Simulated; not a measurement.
**SiC (F-43m): the host for defect calculations**

Before any defect goes in: SiC (F-43m) at rest, and how it screens a charge.

Calculated with an electronic-structure code; plane-wave PAW DFT, PBEsol; relaxation of the host's cell and atoms; PAW set soft_1, in the first sound run; inputs show where later runs differ.

### Step 1. Starting point

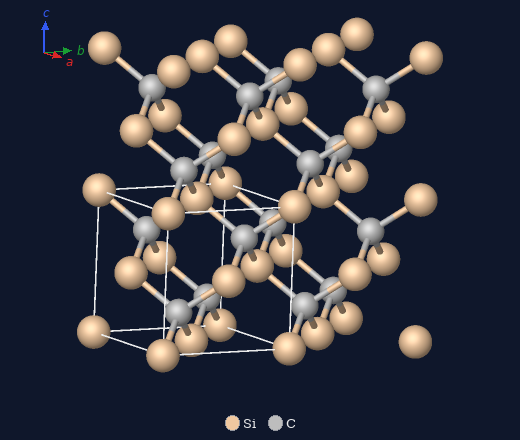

The starting structure, seen slightly off an axis (silicon light orange, carbon light grey). 1×2×2 cells are drawn. This picture shows the conventional cell, with its axes. Bonds to atoms that aren't drawn are left out. Some periodic images of atoms are drawn too.

### Step 2. Host cell relaxation

Cell and atoms are relaxed together, until forces and stress fall under their thresholds.

The input, cell/input.yaml:

```yaml
crystal:
  lattice:
    - [0.0, 2.18, 2.18]
    - [2.18, 0.0, 2.18]
    - [2.18, 2.18, 0.0]
  atoms:
    - { symbol: Si, position: [0.0, 0.0, 0.0] }
    - { symbol: C, position: [0.25, 0.25, 0.25] }
basis:
  ecutwfc: 420
  xc_grid: 2
hamiltonian:
  xc: pbesol
  pseudopotentials: { kind: paw, paw: { folder: soft_1 }, xc_functional: pbe }
kpoints:
  mp_grid: { grid: [11, 11, 11] }
scf:
  occupations: { method: fixed }
  max_iter: 100
relax:
  f_tol: 0.005
  max_steps: 60
  cell: {}
output:
  forces: true
  stress: true
checkpoint:
  write: "../cell.run"
  compress: false
  write_wavefunctions: false
  write_every: 100000
```

Run with:

```sh
$ dft run input.yaml --threads 32 --pin off --max-ram 84787MiB --backend cpu --events-out ev --progress --plain --runs-dir out
```

Numbers of over 12 decimals in the logs are rounded to 6 here.

The log of the run:

```text
[... repeated set-up lines and file paths are left out, and long positions are rounded to six places ...]
Engine: dft, aarch64-unknown-linux-gnu
Pseudopotentials: kind: paw
Pseudopotential: Si, paw, valence charge 4, recommended cutoff 420 eV (normal), soft_1/Si.paw
Pseudopotential: C, paw, valence charge 4, recommended cutoff 420 eV (normal), soft_1/C.paw
Functional definition: PBEsol
  exchange = pbesol_x
  correlation = pbesol_c
Crystal: 2 atoms, lattice volume = 20.720 Å³
Basis set: ecut = 420 eV, 411 PW (Γ), exchange–correlation on 48×48×48 points (8 copies of the dense FFT grid, shifted against one another)
Bands: 8, of which v1, the nominal top of the filled ones, is band 4 counted from 1 (3 counted from 0)
Symmetry: 24 space group operations
Space group: F-43m (ITA 216), of the structure as read, at distance tolerance 2.7e-5 Å
k-points: 56 of 1331 (time reversal used)
Non-local potential: Si, projectors of the file, l = 0: 2, l = 1: 2, l = 2: 1
Non-local potential: C, projectors of the file, l = 0: 2, l = 1: 2, l = 2: 1
PAW form: soft (Blöchl's): semilocal exchange-correlation on the pseudo side does not see the compensation charge
PAW frozen core: Si, regenerated for the run's functional, and the local potential with it (the file was generated under x = pbe(κ = 0.804, μ = 0.219515), c = pbe(β = 0.066725))
PAW frozen core: C, regenerated for the run's functional, and the local potential with it (the file was generated under x = pbe(κ = 0.804, μ = 0.219515), c = pbe(β = 0.066725))
PAW one-centre angular grid: Si, 110 points (default); XC on 64 Gauss nodes
PAW one-centre angular grid: C, 110 points (default); XC on 64 Gauss nodes
Initial density: superposition of atomic densities (chi_scale 0.1, normalization cell, long waves kept (reshape's long-wave potential 0.00 eV rms))
Initial wavefunctions: pseudopotential atomic-orbital guess
Functional: x = pbesol(κ = 0.804, μ = 0.123457), c = pbesol(β = 0.046)
SCF iter   1: F=—  HF=-870.134251 eV  |Δ(HF+E_count)|=         —  Δρ=1.33e-1  dr2=4.48e0  Hψ=3108
preconditioner: auto → none  [insulator: Δε(μ)=3.247 eV  Ē_g=14.673 eV  n_scr=0 (ndim 8)  ℏωp=23.1 eV  f_vac=0.000  ε∞_Penn≈3.5]
SCF iter   2: F=—  HF=-868.793887 eV  |Δ(HF+E_count)|=    1.34e0  Δρ=4.80e-2  dr2=2.96e-1  Hψ=1445
SCF iter   3: F=—  HF=-868.715086 eV  |Δ(HF+E_count)|=   7.88e-2  Δρ=1.88e-2  dr2=3.75e-2  Hψ=815
SCF iter   4: F=—  HF=-868.709150 eV  |Δ(HF+E_count)|=   5.94e-3  Δρ=1.41e-3  dr2=2.33e-4  Hψ=563
SCF iter   5: F=—  HF=-868.709230 eV  |Δ(HF+E_count)|=   7.98e-5  Δρ=1.74e-4  dr2=2.11e-6  Hψ=745
SCF iter   6: F=—  HF=-868.709234 eV  |Δ(HF+E_count)|=   4.47e-6  Δρ=4.65e-5  dr2=2.10e-7  Hψ=1506
SCF iter   7: F=-868.709234 eV  HF=-868.709234 eV  |Δ(HF+E_count)|=   6.01e-8  Δρ=6.66e-6  dr2=3.93e-9  Hψ=1344
SCF 1 converged in 7 iterations: F = -868.709234 eV  dr2 = 3.93e-9
  greatest PAW one-centre occupation: 0.644 electrons in one spin orbital (limit 2), on the C atom at site 1 (counted from 0), in its partial waves of l = 0
relax step   1: F+E_penalty+E_count = -868.70923404 eV  Δ(F+E_penalty+E_count) = +0.000e0 eV  max|allowed force component| = 2.961e-16 eV/Å  Δτ_max = 0.0000 Å  P = -0.471 GPa  Ω = 20.720 Å³  (7 SCF iters, dr2 threshold 1.00e-7 eV, accepted)
[... the SCF cycles and remarks between the steps are left out from here to the last step ...]
relax step   2: F+E_penalty+E_count = -868.70930638 eV  Δ(F+E_penalty+E_count) = -7.234e-5 eV  max|allowed force component| = 7.864e-17 eV/Å  Δτ_max = 0.0000 Å  P = -0.221 GPa  Ω = 20.697 Å³  energy of the carried Pulay correction = +2.198e-5 eV  (3 SCF iters, dr2 threshold 2.00e-7 eV, accepted)
relax step   3: F+E_penalty+E_count = -868.70933987 eV  Δ(F+E_penalty+E_count) = -3.349e-5 eV  max|allowed force component| = 5.551e-17 eV/Å  Δτ_max = 0.0000 Å  P = +0.002 GPa  Ω = 20.676 Å³  energy of the carried Pulay correction = +4.143e-5 eV  (3 SCF iters, dr2 threshold 1.22e-7 eV, accepted)
Initial wavefunctions: pseudopotential atomic-orbital guess (no wavefunctions were taken with the density)
iter 1 solved again at ethr=6.25e-8 eV; its pass at ethr=3.10e-3 eV (dr2=5.00e-6 eV) is discarded
SCF iter   1: F=—  HF=-868.709295 eV  |Δ(HF+E_count)|=         —  Δρ=2.46e-5  dr2=9.36e-8  Hψ=4483
SCF iter   2: F=—  HF=-868.709298 eV  |Δ(HF+E_count)|=   2.60e-6  Δρ=1.14e-5  dr2=1.81e-8  Hψ=486
SCF iter   3: F=—  HF=-868.709298 eV  |Δ(HF+E_count)|=   2.63e-9  Δρ=7.90e-7  dr2=7.36e-11  Hψ=672
SCF iter   4: F=—  HF=-868.709298 eV  |Δ(HF+E_count)|=  4.55e-11  Δρ=3.39e-7  dr2=2.50e-11  Hψ=1724
SCF iter   5: F=-868.709298 eV  HF=-868.709298 eV  |Δ(HF+E_count)|=  6.82e-12  Δρ=7.22e-8  dr2=5.86e-13  Hψ=1577
SCF 4 converged in 5 iterations: F = -868.709298 eV  dr2 = 5.86e-13
relax step   4: F+E_penalty+E_count = -868.70929760 eV  Δ(F+E_penalty+E_count) = +4.228e-5 eV  max|allowed force component| = 7.401e-17 eV/Å  Δτ_max = 0.0000 Å  P = -0.001 GPa  Ω = 20.676 Å³  stress off target by 7.32e-4 GPa  SCF on the basis re-selected at this cell (its energy is not comparable with the rows above)  (5 SCF iters)
basis re-selected at this cell: Δ(F+E_penalty+E_count) = +4.228e-5 eV, ΔP = -0.002 GPa vs the last step (what re-selecting the basis moved, of the pressure what is left beyond the Pulay correction that the steps carried, after the strain that the cell walked [...]
SCF converged after 5 iterations
Free energy (F): -868.709298 eV
Harris-Foulkes:  -868.709298 eV  (|F-HF|=0.00e0)
Internal energy: -868.709298 eV  (E = F + TS)
E sigma→0 (E₀):  -868.709298 eV
Fermi energy:    9.429760 eV
--- Per-component energies (eV) ---
  E_band       = 28.118501
  E_kinetic    = 132.921430
  E_local      = -94.815456  (includes V_loc(G=0)·N_el)
  E_nonlocal   = 45.379151
  E_hartree    = 31.298394
  E_xc         = -104.791763
  E_vxc        = -108.491065  (∫ρ·V_xc dr)
  E_paw        = -593.898827  (= ΣΔE_a)
  E_vpaw       = -9.472387  (= ΣTr[D̂ρ^β])
  E_aug_tail   = 0.000049  (compensation charges beyond the density's cutoff)
  E_ewald      = -284.854935
  E_core_change = 0.052661  (= ΣΔE_core)
  E_smearing   = -0.000000  (= −TS)
  E_closure    = 0.000000  (closes the sum)
  Σ components = -868.709298   (vs F -868.709298, Δ=0.00e0)
--- Forces (eV/Å), atoms counted from 1 ---
  atom   1  Si     0.00000000     0.00000000     0.00000000
  atom   2  C     -0.00000000     0.00000000     0.00000000
  max |Σ_I F_I| component: 6.48e-17 eV/Å
--- Stress (GPa, compression-positive) ---
       -0.000732      -0.000000      -0.000000
       -0.000000      -0.000732      -0.000000
       -0.000000      -0.000000      -0.000732
  P = ⅓ Tr σ = -0.0007 GPa (-0.007 kbar)
--- Relaxed structure (3 steps of the walk, 3 accepted, 1 SCFs on fresh bases) ---
  F+E_penalty+E_count = -868.70929760 eV   max|allowed force component| = 7.401e-17 eV/Å   (the final SCF, on the basis selected at the relaxed cell)
  cell:  # Å, volume = 20.6765 Å³
    - [0, 2.178456, 2.178456]
    - [2.178456, 0, 2.178456]
    - [2.178456, 2.178456, 0]
  atoms:
    - { symbol: Si, position: [0, 0, 0] }
    - { symbol: C, position: [0.250000, 0.250000, 0.250000] }
```

Run time: 0.66 s. Hardware: 32 threads of Arm Neoverse V2, shared host; peak memory 0.16 GiB; 7.8 s of CPU time.

Little changed from the start: no atom moved by 0.005 Å and no cell edge by 0.1 %.

Numbers from this step:

```yaml
pressure: -7.32e-4 GPa
```

### Step 3. Dielectric tensors of the host

The response to a uniform electric field gives the electronic dielectric tensor.

This step: plane-wave PAW DFPT, PBEsol; dielectric tensors, Born charges and zone-centre modes of the host; PAW set soft_1.

The input, eps/input.yaml:

```yaml
crystal:
  lattice:
    - [0.0, 2.1784556966, 2.1784556966]
    - [2.1784556966, 0.0, 2.1784556966]
    - [2.1784556966, 2.1784556966, 0.0]
  atoms:
    - { symbol: Si, position: [0.0, 0.0, 0.0] }
    - { symbol: C, position: [0.25, 0.25, 0.25] }
basis:
  ecutwfc: 420
hamiltonian:
  xc: pbesol
  pseudopotentials: { kind: paw, paw: { folder: soft_1 }, xc_functional: pbe }
kpoints:
  mp_grid: { grid: [9, 9, 9] }
scf:
  occupations: { method: fixed }
  max_iter: 100
phonons:
  method: dfpt
  dielectric: true
  rigid_motions: translations
```

The log of the run:

```text
[...]
Crystal: 2 atoms, lattice volume = 20.676 Å³
Basis set: ecut = 420 eV, 411 PW (Γ), exchange–correlation on 48×48×48 points (8 copies of the dense FFT grid, shifted against one another)
Bands: 8, of which v1, the nominal top of the filled ones, is band 4 counted from 1 (3 counted from 0)
Symmetry: 24 space group operations
k-points: 125 of 729 (irreducible under 4 space group operations, time reversal used)
[...]
SCF iter   1: F=—  HF=-870.140012 eV  |Δ(HF+E_count)|=         —  Δρ=1.33e-1  dr2=4.49e0  Hψ=6964
[...]
SCF iter   8: F=-868.708897 eV  HF=-868.708897 eV  |Δ(HF+E_count)|=   1.08e-9  Δρ=5.36e-7  dr2=2.58e-11  Hψ=7074
SCF 1 converged in 8 iterations: F = -868.708897 eV  dr2 = 2.58e-11
[...]
NSCF: frozen V_eff on 15 k-points
DFPT response loops at Γ: preconditioner auto → none (the input reference at scf.mixing.eps_inf says where Resta's filter doesn't serve); β = 0.50; Broyden in place of MSR1
── the response to a field inside a basis, on 10×10×10 k-points: an SCF that follows is theirs, and a resumed run solves both again ──
Bands: 5, of which v1, the nominal top of the filled ones, is band 4 counted from 1 (3 counted from 0)
k-points: 110 of 1000 (irreducible under 6 space group operations, time reversal used)
[...]
Eigensolver: Dense (110 Hₖ)
SCF iter   1: F=—  HF=-868.709733 eV  |Δ(HF+E_count)|=         —  Δρ=1.73e-4  dr2=8.68e-7
[...]
SCF iter   3: F=-868.709735 eV  HF=-868.709735 eV  |Δ(HF+E_count)|=   4.08e-7  Δρ=9.67e-6  dr2=1.84e-8
SCF 1 converged in 3 iterations: F = -868.709735 eV  dr2 = 1.84e-8
[...]
WARN: field response: ε∞ stands inside a basis, on 10×10×10 points; [...]
SCF converged after 8 iterations
Free energy (F): -868.708897 eV
[...]
Internal energy: -868.708897 eV  (E = F + TS)
E sigma→0 (E₀):  -868.708897 eV
Fermi energy:    9.430184 eV
[...]
--- Band table (eV; the first three rows and the last of 125) ---
[...]
[... further k-points left out ...]
--- Phonons (Γ-DFPT): 2 representative perturbations + reference, on 125 of 729 k-points (Σ response iterations 6) ---
  k mesh reduced under 4 symmetry operations, with k and −k counted as one. Each operation leaves every solved perturbation unchanged. A smaller set is not considered because the run solves the response to a homogeneous field
  ASR residual: 2.966e-4 → 0.000e0 eV/Å²; symmetrization residual: 3.346e-7 eV/Å²
  ASR residual per site (eV/Å²): 8.06e-5 2.97e-4
  Γ frequencies (cm⁻¹): 0.00 0.00 0.00 786.70 786.70 786.70
  ε∞ (high-frequency dielectric tensor):
        7.055617     0.000000    -0.000000
        0.000000     7.055617     0.000000
       -0.000000     0.000000     7.055617
  ε⁰ (static dielectric tensor: ions relaxed, cell fixed):
       10.435207    -0.000000     0.000000
       -0.000000    10.435207    -0.000000
        0.000000    -0.000000    10.435207
  ε⁰ − ε∞ (ionic part):
        3.379590    -0.000000     0.000000
       -0.000000     3.379590    -0.000000
        0.000000    -0.000000     3.379590
  softest optical mode at Γ: 786.70 cm⁻¹; the repairs (sum rule, projections) moved no ω² at Γ by more than (2.60 cm⁻¹)²
  Born effective charges Z* (e; rows j = field, columns β = displacement):
    site 0:
         2.71923   -0.00000    0.00000
        -0.00000    2.71923    0.00000
         0.00000    0.00000    2.71923
    site 1:
        -2.71923    0.00000   -0.00000
         0.00000   -2.71923   -0.00000
        -0.00000   -0.00000   -2.71923
  Z* charge neutrality: 5.194e-4 e pre-enforcement
  solved inside a basis spanned on kpoints, on 10×10×10 k-points, its susceptibility summed on 14×14×14: ε∞ is read to err by 2.0e-2, Z* by 9.1e-3 e (field_mesh: kpoints solves on kpoints); Z* is corrected for what the basis lacks
  optical modes at Γ without the LO–TO term, one row a degenerate level:
      ω (cm⁻¹)  modes    IR ((D/Å)²/amu)
        786.70      3            60.8307
  optical modes at Γ + LO–TO along q̂ = [1.0000, 0.0000, 0.0000]:
      ω (cm⁻¹)  modes    IR ((D/Å)²/amu)
        786.70      2            40.5538
        956.74      1            20.2769
  optical modes at Γ + LO–TO along q̂ = [0.0000, 1.0000, 0.0000]:
      ω (cm⁻¹)  modes    IR ((D/Å)²/amu)
        786.70      2            40.5538
        956.74      1            20.2769
  optical modes at Γ + LO–TO along q̂ = [0.0000, 0.0000, 1.0000]:
      ω (cm⁻¹)  modes    IR ((D/Å)²/amu)
        786.70      2            40.5538
        956.74      1            20.2769
```

Elapsed: 2.5 s, on 32 threads; peak memory 0.16 GiB; 37 s of CPU time.

Electronic dielectric tensor:

```
7.06 0.00 0.00
0.00 7.06 0.00
0.00 0.00 7.06
```

Static dielectric tensor:

```
10.44  0.00  0.00
 0.00 10.44  0.00
 0.00  0.00 10.44
```

The electronic dielectric tensor is isotropic, 7.06. The static dielectric tensor is isotropic, 10.44.

### Step 4. Host on a dense mesh

This step: plane-wave PAW DFT, PBEsol; single point of the defect-free host, a test of the k-point sampling; PAW set soft_1.

The input, dense/input.yaml:

```yaml
crystal:
  lattice:
    - [0.0, 2.1784556966, 2.1784556966]
    - [2.1784556966, 0.0, 2.1784556966]
    - [2.1784556966, 2.1784556966, 0.0]
  atoms:
    - { symbol: Si, position: [0.0, 0.0, 0.0] }
    - { symbol: C, position: [0.25, 0.25, 0.25] }
basis:
  ecutwfc: 420
  xc_grid: 2
hamiltonian:
  xc: pbesol
  pseudopotentials: { kind: paw, paw: { folder: soft_1 }, xc_functional: pbe }
kpoints:
  mp_grid: { grid: [11, 11, 11] }
scf:
  occupations: { method: fermi_dirac, width: 0.01 }
  max_iter: 100
  lower_state_search: "off"
checkpoint:
  write: "../dense.run"
  compress: false
  write_wavefunctions: false
  write_every: 100000
```

The log of the run:

```text
[...]
Crystal: 2 atoms, lattice volume = 20.676 Å³
Basis set: ecut = 420 eV, 411 PW (Γ), exchange–correlation on 48×48×48 points (8 copies of the dense FFT grid, shifted against one another)
Bands: 8, of which v1, the nominal top of the filled ones, is band 4 counted from 1 (3 counted from 0)
Symmetry: 24 space group operations
[...]
k-points: 56 of 1331 (time reversal used)
[...]
SCF iter   1: F=—  HF=-870.140075 eV  |Δ(HF+E_count)|=         —  Δρ=1.33e-1  dr2=4.49e0  Hψ=3814
[...]
SCF iter   7: F=-868.709298 eV  HF=-868.709298 eV  |Δ(HF+E_count)|=   5.89e-8  Δρ=6.88e-6  dr2=4.05e-9  Hψ=896
SCF 1 converged in 7 iterations: F = -868.709298 eV  dr2 = 4.05e-9
[...]
SCF converged after 7 iterations
Free energy (F): -868.709298 eV
[...]
Internal energy: -868.709298 eV  (E = F + TS)
E sigma→0 (E₀):  -868.709298 eV
Fermi energy:    10.096905 eV
[...]
```

Run time: 0.22 s. Hardware: 32 threads; peak memory 0.12 GiB.

(Continued in part 2 of 2.)

[Logs are printed without paths, hosts, clocks, repeated set-up lines and the standing remarks that a program may print on its own settings, such as how far it seeks lower states.]

[Hosts, paths, dates, database ids (printed as entryN), source tags and the programs' standing remarks are cut or masked in the printed files.]

[Runs of the host that timed out are not shown.]

[For some hosts the program warned that the k-mesh of the response run may be too coarse for force constants and the static dielectric constant; such warnings are not always shown.]
